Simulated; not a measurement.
**Ni: one cell, many SCF starts**

Wanted: the lowest electronic state of Ni in this cell. One SCF may end in a higher state, so several starts are tried. The cell (2 atoms) is Ni in its experimental structure (space group Fm-3m, primitive cell doubled). Source: COD entry 9012980.

Method: DFT PBE, PAW, plane waves, scalar-relativistic.

## 1. Starting point

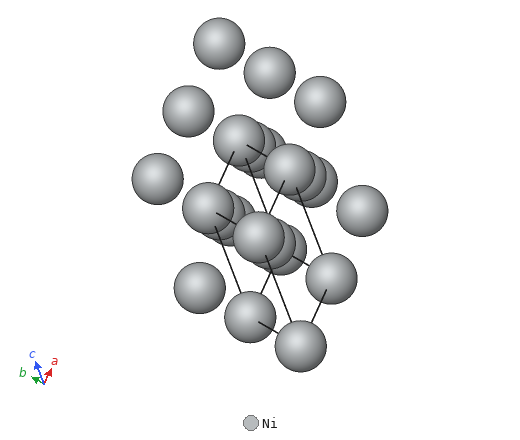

The starting structure, seen slightly off an axis (nickel light grey). 2×2×1 cells are drawn. Atoms on the faces are drawn again on the opposite ones.

Structure file:

```cif
data_structure
_symmetry_space_group_name_H-M 'Fm-3m'
_symmetry_Int_Tables_number 225
_cell_length_a 3.5342
_cell_length_b 3.5342
_cell_length_c 3.5342
_cell_angle_alpha 90.000
_cell_angle_beta 90.000
_cell_angle_gamma 90.000
_cell_volume 44.14
loop_
_atom_site_label
_atom_site_type_symbol
_atom_site_symmetry_multiplicity
_atom_site_Wyckoff_symbol
_atom_site_fract_x
_atom_site_fract_y
_atom_site_fract_z
_atom_site_occupancy
Ni1 Ni 4 a 0.00000 0.00000 0.00000 1
```

Atoms are counted from 1 in the order of input.yaml (Ni2 and so on).

The first starts: parallel moments, plain SCF; opposed moments +-, plain SCF; no spin polarisation; spin on, no moments given (the program may seed its own), plain SCF. Further starts follow from what these give.

“Plain SCF” means no search for lower states. Ends within 0.2 meV/atom and 0.1 μB count as one state.

Site moments are integrals over atomic spheres and don't add up to the total.

## 2. Parallel moments, plain SCF

input.yaml reads:

```yaml
crystal:
  lattice:
    - [3.5342, 1.7671, 1.7671]
    - [1.7671, 3.5342, 1.7671]
    - [1.7671, 1.7671, 3.5342]
  atoms:
    - { symbol: Ni, position: [0.0, 0.0, 0.0], spin: 2.0 }
    - { symbol: Ni, position: [0.5, 0.5, 0.5], spin: 2.0 }
magnetization:
  spin_polarized: true
hamiltonian:
  xc: pbe
  pseudopotentials: { kind: paw }
basis:
  ecutwfc: 420
kpoints:
  mp_grid: { grid: [11, 11, 11] }
scf:
  occupations: { method: fermi_dirac, width: 0.1 }
  lower_state_search: "off"
output:
  forces: true
  stress: true
```

The log of the run, shortened:

```text
basis.fft_grid_basis auto: the FFT boxes are laid along the combinations [[1, 0, -1], [0, 1, -1], [0, 0, 1]] of the cell's own vectors, 2.499, 2.499 and 4.328 Å long. The dense box has 18×18×30 points. Along the cell's own vectors, as sized, it would have 30×30×30, 2.78 times as many. [...]
Pseudopotentials: kind: paw
Pseudopotential: Ni, paw, valence charge 18, recommended cutoff 420 eV (normal), Ni.paw
Functional definition: PBE
[...]
Crystal: 2 atoms, lattice volume = 22.072 Å³
Basis set: ecut = 420 eV, 409 PW (Γ), FFT grids on a1−a3, a2−a3, a3, exchange–correlation on 36×36×60 points (8 copies of the dense FFT grid, shifted against one another)
Bands: 24, of which v1, the nominal top of the filled ones, is band 18 counted from 1 (17 counted from 0)
Symmetry: 24 space group operations
Space group: Fm-3m (ITA 225), of the structure as read, at distance tolerance 2.8e-5 Å
Magnetic group: BNS 225.116 (UNI 1618), of the structure as read, at distance tolerance 2.8e-5 Å
k-points: 146 of 1331
[...]
Starting moments: Σ|m| = 4 μB on 2 of 2 sites
[...]
SCF iter   1: F=—  HF=-11678.943391 eV  |F-HF|=—  |Δ(HF+E_count)|=         —  Δρ=1.27e-1 (↑1.14e-1 ↓1.27e-1)  dr2=2.46e-2  dr2_m=2.91e0  M=1.881 μB ∫|m|=2.095 μB  β_m=0.30  ethr=6.85e-5  ⟨swp⟩=1.0  Hψ=34781  notcnv=0
[...]
spin-set hold released at iteration 1 (the charge has settled, or the pull on large starting moments outlasts its swing): the magnetisation degrees of freedom join the quasi-Newton model from the next iteration; the mixer history was flushed
[...]
SCF iter  10: F=-11679.495225 eV  HF=-11679.495225 eV  |F-HF|=3.09e-10  |Δ(HF+E_count)|=   4.56e-8  Δρ=2.05e-6 (↑8.88e-7 ↓2.05e-6)  dr2=2.10e-10  dr2_m=3.69e-10  M=1.223 μB ∫|m|=1.406 μB  ethr=5.19e-11  ⟨swp⟩=2.0  Hψ=21632  notcnv=0
[...]
SCF converged after 10 iterations
Magnetization: 1.2235 μB (18.6117 up, 17.3883 down)
Absolute magnetization: 1.4074 μB (∫|ρ↑−ρ↓|, with the PAW one-centre terms)
Spin contamination: 0.0135 ħ² per cell (⟨S²⟩ above its minimum at these occupations)
Per-site moments (μB) at R_I (Å): [(0.6504964855395186, 1.030860924253667), (0.6504964855395179, 1.030860924253667)]
Free energy (F): -11679.495225 eV
[...]
E sigma→0 (E₀):  -11679.440626 eV
Entropy (-TS):   -0.109199 eV (-54.599 meV/atom)
Fermi energy:    17.848684 eV
[...]
--- Forces (eV/Å), atoms counted from 1 ---
  atom   1  Ni     0.00000000     0.00000000     0.00000000
  atom   2  Ni    -0.00000000    -0.00000000    -0.00000000
[...]
--- Stress (GPa, compression-positive) ---
       -2.340438       0.070140       0.070140
        0.070140      -2.340438       0.070140
        0.070140       0.070140      -2.340438
  P = ⅓ Tr σ = -2.3404 GPa (-23.404 kbar)
```

Run time: 4.8 s. Hardware: 2 threads of an x86-64 CPU, shared host; peak memory 0.44 GiB.

Result: ferromagnetic, site moments Ni1 0.65, Ni2 0.65 μB, total 1.22 μB per cell, no gap on the k-mesh.

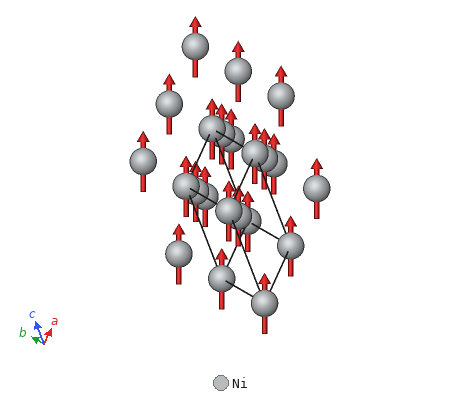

The moments of this state as arrows, longer for larger moments (red one way, blue the other). Without spin-orbit coupling their common direction is free.

## 3. Opposed moments +-, plain SCF

input.yaml, as its differences from that of step 2:

```diff
@@ -7,3 +7,3 @@
     - { symbol: Ni, position: [0.0, 0.0, 0.0], spin: 2.0 }
-    - { symbol: Ni, position: [0.5, 0.5, 0.5], spin: 2.0 }
+    - { symbol: Ni, position: [0.5, 0.5, 0.5], spin: -2.0 }
 magnetization:
```

The log of the run, shortened:

```text
[... 12 lines as in an earlier run ...]
Symmetry: 12 space group operations
Space group: R-3m (ITA 166), of the structure as read, at distance tolerance 2.8e-5 Å
Magnetic group: BNS 166.102 (UNI 1332), of the structure as read, at distance tolerance 2.8e-5 Å
[... 5 lines as in an earlier run ...]
Starting moments: Σ|m| = 4 μB on 2 of 2 sites
Starting magnetic order: antiferromagnet; a translation exchanges its spin sublattices: spin-degenerate at every k-point
[... 2 lines as in an earlier run ...]
spin-down is spin-up translated by (0.5, 0.5, 0.5): one eigenproblem is solved per k-point and the antiferromagnetic symmetry of the starting moments is kept exactly by this SCF (crystal.symmetry.spin_inversion_symmetry: false solves both channels; [...]
SCF iter   1: F=—  HF=-11678.718581 eV  |F-HF|=—  |Δ(HF+E_count)|=         —  Δρ=1.32e-1 (↑1.32e-1 ↓1.32e-1)  dr2=4.89e-2  dr2_m=3.47e0  M=0.000 μB ∫|m|=1.941 μB  β_m=0.30  ethr=1.36e-4  ⟨swp⟩=1.2  Hψ=17559  notcnv=0
[...]
[... 1 line as in an earlier run ...]
[...]
WARN: the starting moments were not kept: the SCF closed with an absolute magnetisation of 2.0e-5 μB, where they sum to 4 μB in size (2 sites). That is at most 0.1 of that sum. Measured as dr2_m measures the in/out step, that magnetisation stands 6.1e-10 eV from none, at or under the [...]
SCF converged after 17 iterations
Magnetization: 0.0000 μB (18.0000 up, 18.0000 down)
Absolute magnetization: 0.0000 μB (∫|ρ↑−ρ↓|, with the PAW one-centre terms)
Spin contamination: 0.0000 ħ² per cell (⟨S²⟩ above its minimum at these occupations)
Per-site moments (μB) at R_I (Å): [(1.028879386503032e-5, 1.030860924253667), (-1.028879386503032e-5, 1.030860924253667)]
Free energy (F): -11679.421119 eV
[...]
E sigma→0 (E₀):  -11679.329551 eV
Entropy (-TS):   -0.183136 eV (-91.568 meV/atom)
Fermi energy:    17.677639 eV
[...]
--- Forces (eV/Å), atoms counted from 1 ---
  atom   1  Ni    -0.00000000     0.00000000     0.00000000
  atom   2  Ni     0.00000000    -0.00000000     0.00000000
[...]
--- Stress (GPa, compression-positive) ---
       -3.139462      -0.074265      -0.074265
       -0.074265      -3.139462      -0.074265
       -0.074265      -0.074265      -3.139462
  P = ⅓ Tr σ = -3.1395 GPa (-31.395 kbar)
```

Run time: 3.8 s. Hardware: 2 threads of an x86-64 CPU, shared host; peak memory 0.43 GiB.

End: non-magnetic, no gap on the k-mesh. It lies 37.1 meV/atom above the lowest state so far (step 2).

## 4. No spin polarisation

input.yaml, as its differences from that of step 3:

```diff
@@ -6,6 +6,4 @@
   atoms:
-    - { symbol: Ni, position: [0.0, 0.0, 0.0], spin: 2.0 }
-    - { symbol: Ni, position: [0.5, 0.5, 0.5], spin: -2.0 }
-magnetization:
-  spin_polarized: true
+    - { symbol: Ni, position: [0.0, 0.0, 0.0] }
+    - { symbol: Ni, position: [0.5, 0.5, 0.5] }
 hamiltonian:
```

The log of the run, shortened:

```text
[... 11 lines as in an earlier run ...]
Bands: 22, of which v1, the nominal top of the filled ones, is band 18 counted from 1 (17 counted from 0)
[... 6 lines as in an earlier run ...]
[...]
[... 2 lines as in an earlier run ...]
SCF iter   1: F=—  HF=-11679.420927 eV  |F-HF|=—  |Δ(HF+E_count)|=         —  Δρ=2.83e-3  dr2=8.70e-4  ethr=1.77e-3  ⟨swp⟩=4.5  Hψ=11698  notcnv=0
[...]
SCF iter   6: F=-11679.421119 eV  HF=-11679.421119 eV  |F-HF|=2.29e-10  |Δ(HF+E_count)|=   2.61e-8  Δρ=1.94e-6  dr2=1.87e-10  ethr=6.50e-11  ⟨swp⟩=3.0  Hψ=11931  notcnv=0
[...]
SCF converged after 6 iterations
Free energy (F): -11679.421119 eV
[...]
E sigma→0 (E₀):  -11679.329551 eV
Entropy (-TS):   -0.183136 eV (-91.568 meV/atom)
Fermi energy:    17.677641 eV
[... 24 lines left out: energy terms, forces, stress ...]
```

Run time: 1.5 s. Hardware: 2 threads of an x86-64 CPU, shared host; peak memory 0.41 GiB.

Nothing new: the 6 iterations lead to the state found in step 3 (non-magnetic).

## 5. Spin on, no moments given (the program may seed its own), plain SCF

input.yaml, as its differences from that of step 4:

```diff
@@ -21 +21,3 @@
   stress: true
+magnetization:
+  spin_polarized: true
```

The log of the run, shortened:

```text
[... 1 line as in an earlier run ...]
band count auto-derived: 24 (N_el = 36.0; filled up to band 18; 22 by the electrons, moments and atoms)
[... 20 lines as in an earlier run ...]
[...]
SCF iter   1: F=—  HF=-11678.017374 eV  |F-HF|=—  |Δ(HF+E_count)|=         —  Δρ=1.79e-1 (↑1.78e-1 ↓1.79e-1)  dr2=1.37e-2  dr2_m=6.43e0  M=2.564 μB ∫|m|=2.564 μB  ethr=3.86e-4  ⟨swp⟩=1.3  Hψ=17570  notcnv=0
[...]
SCF iter  11: F=-11679.495225 eV  HF=-11679.495225 eV  |F-HF|=2.09e-10  |Δ(HF+E_count)|=   5.51e-9  Δρ=1.42e-6 (↑5.73e-7 ↓1.42e-6)  dr2=3.91e-11  dr2_m=1.71e-10  M=1.223 μB ∫|m|=1.406 μB  ethr=3.19e-12  ⟨swp⟩=1.9  Hψ=19696  notcnv=0
[...]
SCF converged after 11 iterations
Magnetization: 1.2235 μB (18.6117 up, 17.3883 down)
Absolute magnetization: 1.4074 μB (∫|ρ↑−ρ↓|, with the PAW one-centre terms)
Spin contamination: 0.0135 ħ² per cell (⟨S²⟩ above its minimum at these occupations)
Per-site moments (μB) at R_I (Å): [(0.6504942543479849, 1.030860924253667), (0.6504942543479844, 1.030860924253667)]
Free energy (F): -11679.495225 eV
[...]
E sigma→0 (E₀):  -11679.440626 eV
Entropy (-TS):   -0.109199 eV (-54.600 meV/atom)
Fermi energy:    17.848673 eV
[... 24 lines left out: energy terms, forces, stress ...]
```

Run time: 4.3 s. Hardware: 2 threads of an x86-64 CPU, shared host; peak memory 0.44 GiB.

The run ends in the same state as step 2 (ferromagnetic); it took 11 iterations.

## 6. Parallel moments scaled by 0.03, plain SCF

input.yaml, as its differences from that of step 5:

```diff
@@ -6,4 +6,6 @@
   atoms:
-    - { symbol: Ni, position: [0.0, 0.0, 0.0] }
-    - { symbol: Ni, position: [0.5, 0.5, 0.5] }
+    - { symbol: Ni, position: [0.0, 0.0, 0.0], spin: 0.06 }
+    - { symbol: Ni, position: [0.5, 0.5, 0.5], spin: 0.06 }
+magnetization:
+  spin_polarized: true
 hamiltonian:
@@ -21,3 +23 @@
   stress: true
-magnetization:
-  spin_polarized: true
```

The log of the run, shortened:

```text
[... 11 lines as in an earlier run ...]
Bands: 23, of which v1, the nominal top of the filled ones, is band 18 counted from 1 (17 counted from 0)
[... 8 lines as in an earlier run ...]
Starting moments: Σ|m| = 0.12 μB on 2 of 2 sites
[... 3 lines as in an earlier run ...]
SCF iter   1: F=—  HF=-11679.432031 eV  |F-HF|=—  |Δ(HF+E_count)|=         —  Δρ=2.42e-2 (↑2.42e-2 ↓1.53e-2)  dr2=1.39e-1  dr2_m=6.24e-3  M=0.169 μB ∫|m|=0.172 μB  β_m=1.00  ethr=3.86e-4  ⟨swp⟩=1.0  Hψ=33409  notcnv=0
[...]
spin-set hold released at iteration 14 (site moments contracting): the magnetisation degrees of freedom join the quasi-Newton model from the next iteration; the mixer history was flushed
[...]
SCF iter  20: F=-11679.495225 eV  HF=-11679.495225 eV  |F-HF|=8.06e-9  |Δ(HF+E_count)|=   2.01e-6  Δρ=7.69e-6 (↑7.69e-6 ↓6.69e-6)  dr2=1.48e-8  dr2_m=4.00e-9  M=1.223 μB ∫|m|=1.406 μB  ethr=2.10e-10  ⟨swp⟩=4.0  Hψ=24015  notcnv=0
[...]
SCF converged after 20 iterations
Magnetization: 1.2234 μB (18.6117 up, 17.3883 down)
Absolute magnetization: 1.4073 μB (∫|ρ↑−ρ↓|, with the PAW one-centre terms)
Spin contamination: 0.0135 ħ² per cell (⟨S²⟩ above its minimum at these occupations)
Per-site moments (μB) at R_I (Å): [(0.6504713601564082, 1.030860924253667), (0.650471360156408, 1.030860924253667)]
Free energy (F): -11679.495225 eV
[...]
E sigma→0 (E₀):  -11679.440623 eV
Entropy (-TS):   -0.109204 eV (-54.602 meV/atom)
Fermi energy:    17.848578 eV
[... 24 lines left out: energy terms, forces, stress ...]
```

Run time: 7.5 s. Hardware: 2 threads of an x86-64 CPU, shared host; peak memory 0.4 GiB.

This is the state of step 2 again (ferromagnetic), after 20 iterations.

## 7. Moments +- scaled by 1.4, plain SCF

input.yaml, as its differences from that of step 6:

```diff
@@ -6,4 +6,4 @@
   atoms:
-    - { symbol: Ni, position: [0.0, 0.0, 0.0], spin: 0.06 }
-    - { symbol: Ni, position: [0.5, 0.5, 0.5], spin: 0.06 }
+    - { symbol: Ni, position: [0.0, 0.0, 0.0], spin: 2.8 }
+    - { symbol: Ni, position: [0.5, 0.5, 0.5], spin: -2.8 }
 magnetization:
```

The log of the run, shortened:

```text
[... 11 lines as in an earlier run ...]
Bands: 25, of which v1, the nominal top of the filled ones, is band 18 counted from 1 (17 counted from 0)
[... 8 lines as in an earlier run ...]
Starting moments: Σ|m| = 5.6 μB on 2 of 2 sites
Starting magnetic order: antiferromagnet; a translation exchanges its spin sublattices: spin-degenerate at every k-point
[... 3 lines as in an earlier run ...]
[...]
SCF iter   1: F=—  HF=-11677.780295 eV  |F-HF|=—  |Δ(HF+E_count)|=         —  Δρ=2.04e-1 (↑2.04e-1 ↓2.04e-1)  dr2=2.22e-2  dr2_m=8.39e0  M=0.000 μB ∫|m|=2.285 μB  β_m=0.30  ethr=6.17e-5  ⟨swp⟩=1.9  Hψ=18477  notcnv=0
[...]
spin-set hold released at iteration 9 (site moments contracting): the magnetisation degrees of freedom join the quasi-Newton model from the next iteration; the mixer history was flushed
[...]
SCF iter  22: F=-11679.421119 eV  HF=-11679.421119 eV  |F-HF|=1.82e-12  |Δ(HF+E_count)|=  1.15e-10  Δρ=3.39e-7 (↑3.39e-7 ↓3.39e-7)  dr2=1.95e-11  dr2_m=1.03e-11  M=0.000 μB ∫|m|=0.000 μB  ethr=7.37e-12  ⟨swp⟩=2.0  Hψ=10045  notcnv=0
WARN: the starting moments were not kept: the SCF closed with an absolute magnetisation of 1.1e-5 μB, where they sum to 5.6 μB in size (2 sites). That is at most 0.1 of that sum. Measured as dr2_m measures the in/out step, that magnetisation stands 1.4e-10 eV from none, at or under the [...]
SCF converged after 22 iterations
Magnetization: 0.0000 μB (18.0000 up, 18.0000 down)
Absolute magnetization: 0.0000 μB (∫|ρ↑−ρ↓|, with the PAW one-centre terms)
Spin contamination: 0.0000 ħ² per cell (⟨S²⟩ above its minimum at these occupations)
Per-site moments (μB) at R_I (Å): [(-4.352633160494081e-6, 1.030860924253667), (4.3526331604940824e-6, 1.030860924253667)]
Free energy (F): -11679.421119 eV
[...]
E sigma→0 (E₀):  -11679.329551 eV
Entropy (-TS):   -0.183136 eV (-91.568 meV/atom)
Fermi energy:    17.677642 eV
[... 24 lines left out: energy terms, forces, stress ...]
```

Run time: 4.6 s. Hardware: 2 threads of an x86-64 CPU, shared host; peak memory 0.44 GiB.

Nothing new: the 22 iterations lead to the state found in step 3 (non-magnetic).

## 8. A moment on one site alone, plain SCF

input.yaml, as its differences from that of step 7:

```diff
@@ -6,4 +6,4 @@
   atoms:
-    - { symbol: Ni, position: [0.0, 0.0, 0.0], spin: 2.8 }
-    - { symbol: Ni, position: [0.5, 0.5, 0.5], spin: -2.8 }
+    - { symbol: Ni, position: [0.0, 0.0, 0.0], spin: 2.0 }
+    - { symbol: Ni, position: [0.5, 0.5, 0.5] }
 magnetization:
```

The log of the run, shortened:

```text
[... 14 lines as in an earlier run ...]
Magnetic group: BNS 166.97 (UNI 1327), of the structure as read, at distance tolerance 2.8e-5 Å
[... 5 lines as in an earlier run ...]
Starting moments: Σ|m| = 2 μB on 1 of 2 sites
[... 2 lines as in an earlier run ...]
SCF iter   1: F=—  HF=-11679.294017 eV  |F-HF|=—  |Δ(HF+E_count)|=         —  Δρ=1.07e-1 (↑1.07e-1 ↓4.24e-2)  dr2=2.70e0  dr2_m=6.92e-1  M=1.349 μB ∫|m|=1.466 μB  β_m=0.30  ethr=3.10e-3  ⟨swp⟩=4.6  Hψ=24313  notcnv=0
[...]
spin-set hold released at iteration 5 (the charge has settled, or the pull on large starting moments outlasts its swing): the magnetisation degrees of freedom join the quasi-Newton model from the next iteration; the mixer history was flushed
[...]
SCF iter  21: F=-11679.495225 eV  HF=-11679.495225 eV  |F-HF|=1.10e-8  |Δ(HF+E_count)|=   2.71e-8  Δρ=6.21e-6 (↑1.84e-6 ↓6.21e-6)  dr2=1.23e-8  dr2_m=1.49e-9  M=1.223 μB ∫|m|=1.406 μB  ethr=2.78e-10  ⟨swp⟩=2.8  Hψ=20767  notcnv=0
[...]
SCF converged after 21 iterations
Magnetization: 1.2235 μB (18.6117 up, 17.3883 down)
Absolute magnetization: 1.4074 μB (∫|ρ↑−ρ↓|, with the PAW one-centre terms)
Spin contamination: 0.0135 ħ² per cell (⟨S²⟩ above its minimum at these occupations)
Per-site moments (μB) at R_I (Å): [(0.6504856746348465, 1.030860924253667), (0.6505105914899076, 1.030860924253667)]
Free energy (F): -11679.495225 eV
[...]
E sigma→0 (E₀):  -11679.440625 eV
Entropy (-TS):   -0.109201 eV (-54.600 meV/atom)
Fermi energy:    17.848680 eV
[... 24 lines left out: energy terms, forces, stress ...]
```

Run time: 6.2 s. Hardware: 2 threads of an x86-64 CPU, shared host; peak memory 0.44 GiB.

Nothing new: the 21 iterations lead to the state found in step 2 (ferromagnetic).

## 9. The runs side by side

```csv
step,iterations,state,moments of Ni1 Ni2 (μB),total (μB),gap (eV),pressure (GPa),above lowest (meV/atom)
2,10,1,0.65 0.65,1.22,none,-2.3,0.0
3,17,2,0.00 0.00,0.00,none,-3.1,37.1
4,6,2,0.00 0.00,0.00,none,-3.1,37.1
5,11,1,0.65 0.65,1.22,none,-2.3,0.0
6,20,1,0.65 0.65,1.22,none,-2.3,0.0
7,22,2,0.00 0.00,0.00,none,-3.1,37.1
8,21,1,0.65 0.65,1.22,none,-2.3,0.0
```

States are numbered from the lowest. Starts by step: 2 parallel moments, plain SCF; 3 opposed moments +-, plain SCF; 4 no spin polarisation; 5 spin on, no moments given (the program may seed its own), plain SCF; 6 parallel moments scaled by 0.03, plain SCF; 7 moments +- scaled by 1.4, plain SCF; 8 a moment on one site alone, plain SCF.

The 7 runs of this session took 33 s in all, from 1.5 s to 7.5 s each.

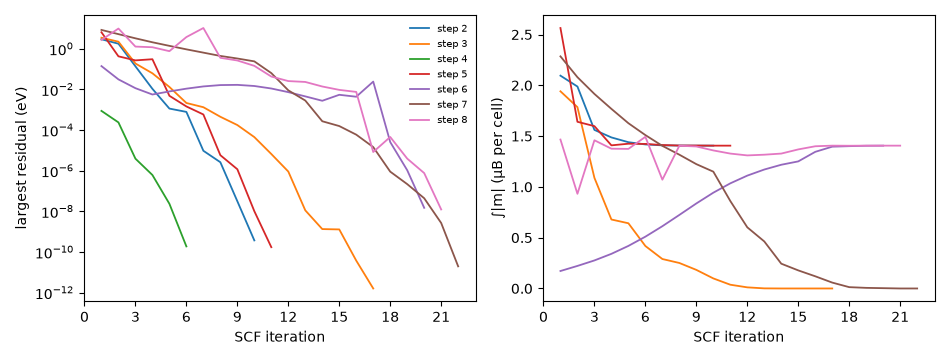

Residual and absolute moment along the iterations.

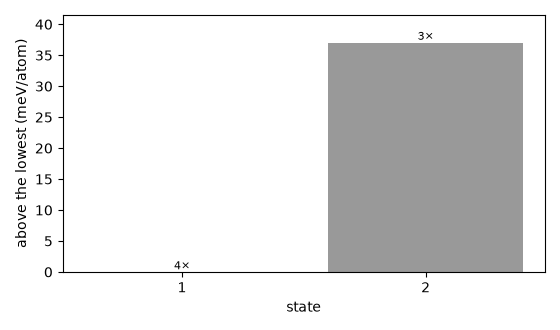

Energy of each distinct state, with the number of starts that reached it (red ferromagnetic, blue opposed moments, grey non-magnetic, green other).

## 10. Outcome

| quantity | value |
| --- | --- |
| distinct states | 2 from 7 converged runs |
| lowest state from plain starts | ferromagnetic |
| its moments | Ni1 0.65, Ni2 0.65 μB |
| total moment | 1.22 μB per cell |
| gap on the k-mesh | none |
| pressure | -2.3 GPa |
| largest force | 0.000 eV/Å |
| next state | non-magnetic, 37.1 meV/atom higher |

In words: Distinct end states: 2, from 7 converged runs. Switching spin polarisation off costs 37.1 meV/atom in free energy, smearing entropy included. A lower state than any found can't be excluded.
